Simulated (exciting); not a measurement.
# Sr L₃-edge absorption of SrAs2O6, all-electron BSE, part 3 of 3

How far do the exchange and direct terms reshape the Sr L₃ edge of SrAs2O6?

exciting sodium; X-ray absorption, core-level Bethe-Salpeter equation, exchange and statically screened direct term, Tamm-Dancoff, all-electron LAPW+lo LDA.

So far. Step 6 (Exchange alone): Maxima (height): 4.8 eV (0.53), 7.6 eV (0.61) and 15.4 eV (0.25). The spectrum is that of the independent-particle run within 1 %. Step 7 (Direct term alone): Maxima (height): -0.7 eV (1.00), 1.4 eV (0.83) and 11.5 eV (0.15). The spectrum is that of the singlet run within 1 %.

## Step 9: Ground state with other settings

Level of this step: all-electron LAPW+lo DFT, LDA, ZORA valence, Dirac core, self-consistent field (exciting).

In this try the input is made faulty on purpose, to show what that does.

input.xml reads:

```
<input>
  <title>SrAs2O6</title>
  <structure speciespath="." autormt="false" epslat="1.0e-5">
    <crystal>
      <basevect>9.2190370076 0.0000000000 0.0000000000</basevect>
      <basevect>-4.6095185038 7.9839202471 0.0000000000</basevect>
      <basevect>0.0000000000 0.0000000000 10.3010368865</basevect>
    </crystal>
    <species speciesfile="Sr.xml" rmt="2.151">
      <atom coord="0.0000000000 0.0000000000 0.0000000000"/>
    </species>
    <species speciesfile="As.xml" rmt="1.955">
      <atom coord="0.6666666667 0.3333333333 0.5000000000"/>
      <atom coord="0.3333333333 0.6666666667 0.5000000000"/>
    </species>
    <species speciesfile="O.xml" rmt="1.418">
      <atom coord="0.6164458800 0.0000000000 0.6905996400"/>
      <atom coord="0.3835541200 0.0000000000 0.3094003600"/>
      <atom coord="0.6164458800 0.6164458800 0.3094003600"/>
      <atom coord="0.3835541200 0.3835541200 0.6905996400"/>
      <atom coord="0.0000000000 0.3835541200 0.3094003600"/>
      <atom coord="0.0000000000 0.6164458800 0.6905996400"/>
    </species>
  </structure>
  <groundstate do="fromscratch" xctype="LDA_PW" ngridk="3 3 3" rgkmax="3.5" gmaxvr="14" nempty="8" swidth="0.001" maxscl="100" epsengy="1e-5"/>
</input>
```

SPECIES.xml, added lines reads:

```
<lo l="L">  <!-- L = 0, 1, 2 -->
  <wf matchingOrder="0" trialEnergy="0.1500" searchE="false"/>
  <wf matchingOrder="1" trialEnergy="0.1500" searchE="false"/>
  <wf matchingOrder="0" trialEnergy="0.9000" searchE="false"/>
</lo>
```

Command:

```bash
$ OMP_NUM_THREADS=1 mpirun -n 2 exciting
```

Numbers of over 12 decimals in the logs are rounded to 6 here.

Output:

```text
EXCITING SODIUM started
********************************************************************************
* Ground-state run starting from atomic densities                              *
********************************************************************************
+ Starting initialization                                                      +
[... lattice and species ...]
 Spin treatment                             :    spin-unpolarised
 Number of Bravais lattice symmetries       :      24
[...]
+ Self-consistent loop stopped                                                 +
 STATE.OUT is written
********************************************************************************
* Groundstate module stopped                                                   *
********************************************************************************
 Total time spent (seconds)                 :        42.84
- CAUTION! Warnings have been written in file WARNING.OUT !                    -
| EXCITING SODIUM stopped                                                      =
[key lines of the parts left out:]
Total energy                               :     -8139.06966671
Fermi energy                               :         0.18698617
```

It took 44 s on 2 MPI ranks of Arm Neoverse V2, shared host.

Against the second ground state the total energy moves by 6938 meV an atom and the gap by -0.86 eV.

## Step 10: Another input

Edit input.xml of step 9 so:

```diff
@@ -24,3 +24,19 @@
   </structure>
-  <groundstate do="fromscratch" xctype="LDA_PW" ngridk="3 3 3" rgkmax="3.5" gmaxvr="14" nempty="8" swidth="0.001" maxscl="100" epsengy="1e-5"/>
+  <groundstate do="skip" xctype="LDA_PW" ngridk="3 3 3" rgkmax="3.5" gmaxvr="14" nempty="8" swidth="0.001" maxscl="100" epsengy="1e-5"/>
+  <xs xstype="BSE" ngridk="3 3 3" ngridq="3 3 3" vkloff="0.097 0.273 0.493" rgkmax="3.5" nempty="47" gqmax="3" lmaxapwwf="5" lmaxemat="3" broad="0.02536" tevout="true">
+    <energywindow intv="68.919 70.536" points="439"/>
+    <screening screentype="full" nempty="75"/>
+    <BSE xas="true" xasspecies="1" xasatom="1" xasedge="L3" bsetype="singlet" nstlxas="1 43"/>
+    <qpointset>
+      <qpoint>0 0 0</qpoint>
+    </qpointset>
+    <plan>
+      <doonly task="xsgeneigvec"/>
+      <doonly task="writepmatxs"/>
+      <doonly task="scrgeneigvec"/>
+      <doonly task="scrwritepmat"/>
+      <doonly task="screen"/>
+      <doonly task="scrcoulint"/>
+    </plan>
+  </xs>
 </input>
```

Command:

```bash
$ OMP_NUM_THREADS=1 mpirun -n 2 exciting
```

Output:

```text
| EXCITING SODIUM started for task xsgeneigvec ( 301)                          =
One-shot GS runs for BSE calculations
One-shot GS runs for k+qmt/2 grids
Info(xsgeneigvec): Generating eigenvectors for Q-point      1
Info(xsgeneigvec): Generation of eigenvectors finished
| EXCITING SODIUM started for task writepmatxs ( 320)                          =
Info(writepmatxs): Momentum matrix elements finished
| EXCITING SODIUM started for task scrgeneigvec ( 401)                         =
One-shot GS runs for BSE calculations
One-shot GS runs for k+qmt/2 grids
Info(xsgeneigvec): Generating eigenvectors for Q-point      1
Using screening GS parameters.
Info(xsgeneigvec): Generation of eigenvectors finished
| EXCITING SODIUM started for task scrwritepmat ( 420)                         =
Info(writepmatxs): Momentum matrix elements finished
Info(scrwritepmat): Momentum matrix elements for screening finished
| EXCITING SODIUM started for task screen ( 430)                               =
Info(screenlauncher): Calculating screening for unshifted q-grid.
Info(screenlauncher): Number of q points:       7
Info(screenlauncher): lowest (partially)  unoccupied state:     39
Info(screenlauncher): highest (partially) occupied state  :     38
Info(screenlauncher): number of occupied states considered:   38
Info(screenlauncher): number of unoccupied states considered:   76
Info(screenlauncher): Starting loop over q-points
Info(screenlauncher): Screening for unshifted q-grid finished
Info(screenlauncher): Screening finished
| EXCITING SODIUM started for task scrcoulint ( 440)                           =
Info(scrcoulintlauncher): Setting up screened Coulomb interaction matrix W.
Info(scrcoulintlauncher): Using momentum transfer vectors from list :   1 to  1
Info(scrcoulintlauncher): Calculating screened Coulomb interaction matrix W
Info(scrcoulintlauncher): Momentum transfer list index: iqmt=  1
Info(scrcoulintlauncher): Momentum transfer: vqmtl=   0.000   0.000   0.000
Info(scrcoulintlauncher): Calculating RR block of W
Info(scrcoulint): Inspecting occupations...
Info(setranges_modxs): Number of non-reduced k-points:       27
Info(setranges_modxs): Number of states considered:       86
Info(setranges_modxs): Number of (partially) occupied states:       28
Info(setranges_modxs): Highest (partially) occupied states:       38
Info(setranges_modxs): Number of (partially) unoccupied states:       48
Info(setranges_modxs): Lowest (partially) unoccupied states:       39
Info(scrcoulint): Selecting transitions...
Info(select_transitions): Inspecting transitions in the  band interval:
  lowest occupied state:   7
  highest occupied state:  10
  lowest unoccupied state:  39
  highest unoccupied state:  81
  Opening gap with a scissor of:      0.000/H      0.000/eV
Info(select_transitions): Number of participating transitions:    4644
Info(scrcoulint): Size of file SCCLI will be about     0.166636 GB
Info(scrcoulint): Using q-grid
Info(scrcoulint): Number of reduced q-points:      7
Info(scrcoulint): Number of non-reduced q-points:     27
    2.468265162    
Warning(init2/xs): input%xs%gqmax >= gkmax:    3.000000000       2.468265162    
Warning(init2/xs): input%xs%gqmax >= gkmax:    3.000000000       2.468265162    
Warning(init2/xs): input%xs%gqmax >= gkmax:    3.000000000       2.468265162    
Warning(init2/xs): input%xs%gqmax >= gkmax:    3.000000000       2.468265162    
Warning(init2/xs): input%xs%gqmax >= gkmax:    3.000000000       2.468265162    
Warning(init2/xs): input%xs%gqmax >= gkmax:    3.000000000       2.468265162    
mkdir: cannot create directory ‘EMATRAD’: File exists
Warning(init2offs/xs): input%xs%gqmax >= gkmax:    3.000000000       2.468265162    
Warning(init2offs/xs): input%xs%gqmax >= gkmax:    3.000000000       2.468265162    
Warning(init2offs/xs): input%xs%gqmax >= gkmax:    3.000000000       2.468265162    
Warning(init2offs/xs): input%xs%gqmax >= gkmax:    3.000000000       2.468265162
```

Run time: 5 min. Hardware: 2 MPI ranks.

The run was cut off at its time limit.

What this input changed: basis cutoff rgkmax from 6.5 to 3.5.

## Step 11: From independent particles to the full kernel

| level | curve passes 0.15 (eV) | highest maximum (eV) | its height |
| --- | --- | --- | --- |
| IP | 3.1 | 7.6 | 0.61 |
| RPA | 3.1 | 7.6 | 0.61 |
| direct only | -2.5 | -0.7 | 1.00 |
| singlet | -2.5 | -0.7 | 1.00 |

| E (eV) | IP | RPA | direct only | singlet |
| --- | --- | --- | --- | --- |
| -6.0 | 0.01 | 0.01 | 0.03 | 0.03 |
| -5.0 | 0.01 | 0.01 | 0.04 | 0.04 |
| -4.0 | 0.01 | 0.01 | 0.06 | 0.06 |
| -3.0 | 0.01 | 0.01 | 0.11 | 0.11 |
| -2.0 | 0.01 | 0.01 | 0.26 | 0.26 |
| -1.0 | 0.02 | 0.02 | 0.88 | 0.87 |
| 0.0 | 0.03 | 0.03 | 0.81 | 0.81 |
| 1.0 | 0.05 | 0.05 | 0.76 | 0.76 |
| 2.0 | 0.07 | 0.07 | 0.55 | 0.56 |
| 3.0 | 0.14 | 0.14 | 0.24 | 0.25 |
| 4.0 | 0.39 | 0.39 | 0.17 | 0.17 |
| 5.0 | 0.52 | 0.52 | 0.12 | 0.12 |
| 6.0 | 0.43 | 0.43 | 0.10 | 0.10 |
| 7.0 | 0.52 | 0.52 | 0.09 | 0.09 |
| 8.0 | 0.58 | 0.58 | 0.10 | 0.10 |
| 9.0 | 0.34 | 0.34 | 0.08 | 0.09 |
| 10.0 | 0.21 | 0.21 | 0.10 | 0.10 |
| 11.0 | 0.15 | 0.15 | 0.14 | 0.14 |
| 12.0 | 0.16 | 0.16 | 0.14 | 0.14 |
| 13.0 | 0.17 | 0.17 | 0.13 | 0.13 |
| 14.0 | 0.19 | 0.19 | 0.11 | 0.11 |
| 15.0 | 0.25 | 0.25 | 0.09 | 0.09 |
| 16.0 | 0.22 | 0.22 | 0.08 | 0.08 |
| 17.0 | 0.17 | 0.17 | 0.09 | 0.09 |
| 18.0 | 0.17 | 0.17 | 0.08 | 0.08 |
| 19.0 | 0.16 | 0.16 | 0.08 | 0.08 |
| 20.0 | 0.16 | 0.16 | 0.08 | 0.08 |

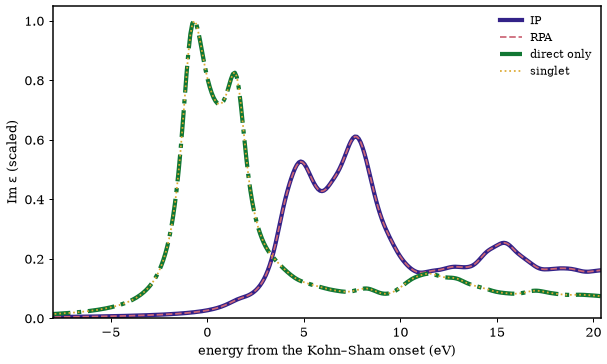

The spectrum at each level.

## Step 12: Results

* absorber and edge: Sr L₃, atom 1
* surroundings: 6 O at 2.52 Å (distorted octahedral, site symmetry -3m)
* first bright state: -0.84 eV from the Kohn–Sham onset, on this mesh
* highest maximum: -0.7 eV
* cost of the BSE run: 34 min on 2 MPI ranks of Arm Neoverse V2, shared host; the last task ran on as many threads

Is a core exciton bound? Yes on this mesh: the first bright state (over 5 % of the brightest) lies at -0.84 eV from the Kohn–Sham onset and at -1.25 eV from the lowest bare transition of its own mesh. Exchange alone changes the independent-particle spectrum by 0.1 % r.m.s. Leaving exchange out of the full kernel changes the spectrum by 0.2 % r.m.s. Binding energies aren't converged on 27 k points, and fine structure above the first lines is partly noise of the mesh. The kernel cutoff is low for a compact core orbital, so the effect of exchange is a lower bound. The zero comes from the unshifted 3×3×3 ground-state mesh; it is exact only where the band minimum lies on that mesh. The conduction states carry no spin here, so the exchange coupling to the spinor core hole is only partly held. This core level is treated alone, with no coupling to its spin–orbit partner. The Kohn–Sham onset, 1887 eV, is no photon energy (tabulated edge of the element: 1940 eV): the scale needs a rigid shift. No quasiparticle correction widens the gap or stretches the bands. Vibrations and energy-dependent lifetimes are left out. The structure is a Materials Project entry, computed there, and may be a hypothetical form.

[Banner, clock and machine lines of the logs are left out without a mark of their own.]

[Logs are printed without paths, hosts, clocks, repeated set-up lines and the standing remarks that a program may print on its own settings, such as how far it seeks lower states.]

[Hosts, paths, dates, database ids (printed as entryN), source tags and the programs' standing remarks are cut or masked in the printed files.]
